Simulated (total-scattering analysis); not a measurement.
# Heating bcc Mo: what happens to the pair distribution function

432 atoms of bcc Mo were heated step by step at zero pressure. The method: classical molecular dynamics, 2NN MEAM potential (Wang, Kwon, Kim and Lee, npj Comput. Mater. 9, 60 (2023)). On the left stands the X-ray G(r) at three temperatures, each an average over 5.2 ps, on the right the mean square displacement along one direction. The run at 3630 K is left out, neither a sound crystal nor a full liquid.

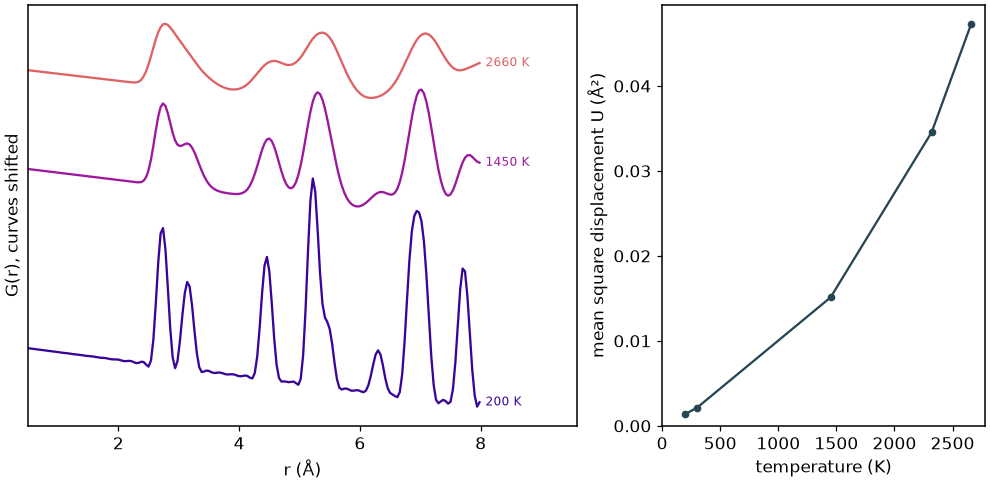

The peaks of G(r) are the distances between atoms; small ripples between them can come from the limited range of Q. Heating makes them wider and lower, since every atom swings further: U of Mo grows from 0.0014 Å² at 200 K to 0.047 Å² at 2660 K. Over that range T rises 13.3-fold and U 34.0-fold, far more than in proportion: at the highest temperature the vibrations are no longer harmonic at all. The motion is classical, so U goes to zero with the temperature; real atoms keep their zero-point motion. None of the runs shown melted in its few picoseconds. A small perfect crystal without a surface can be heated well beyond its melting point before it melts.

The run (LAMMPS, dynamics of 29012 steps in all, Mo, 432 atoms) took 90 s on 1 thread of Arm Neoverse V2, shared host.
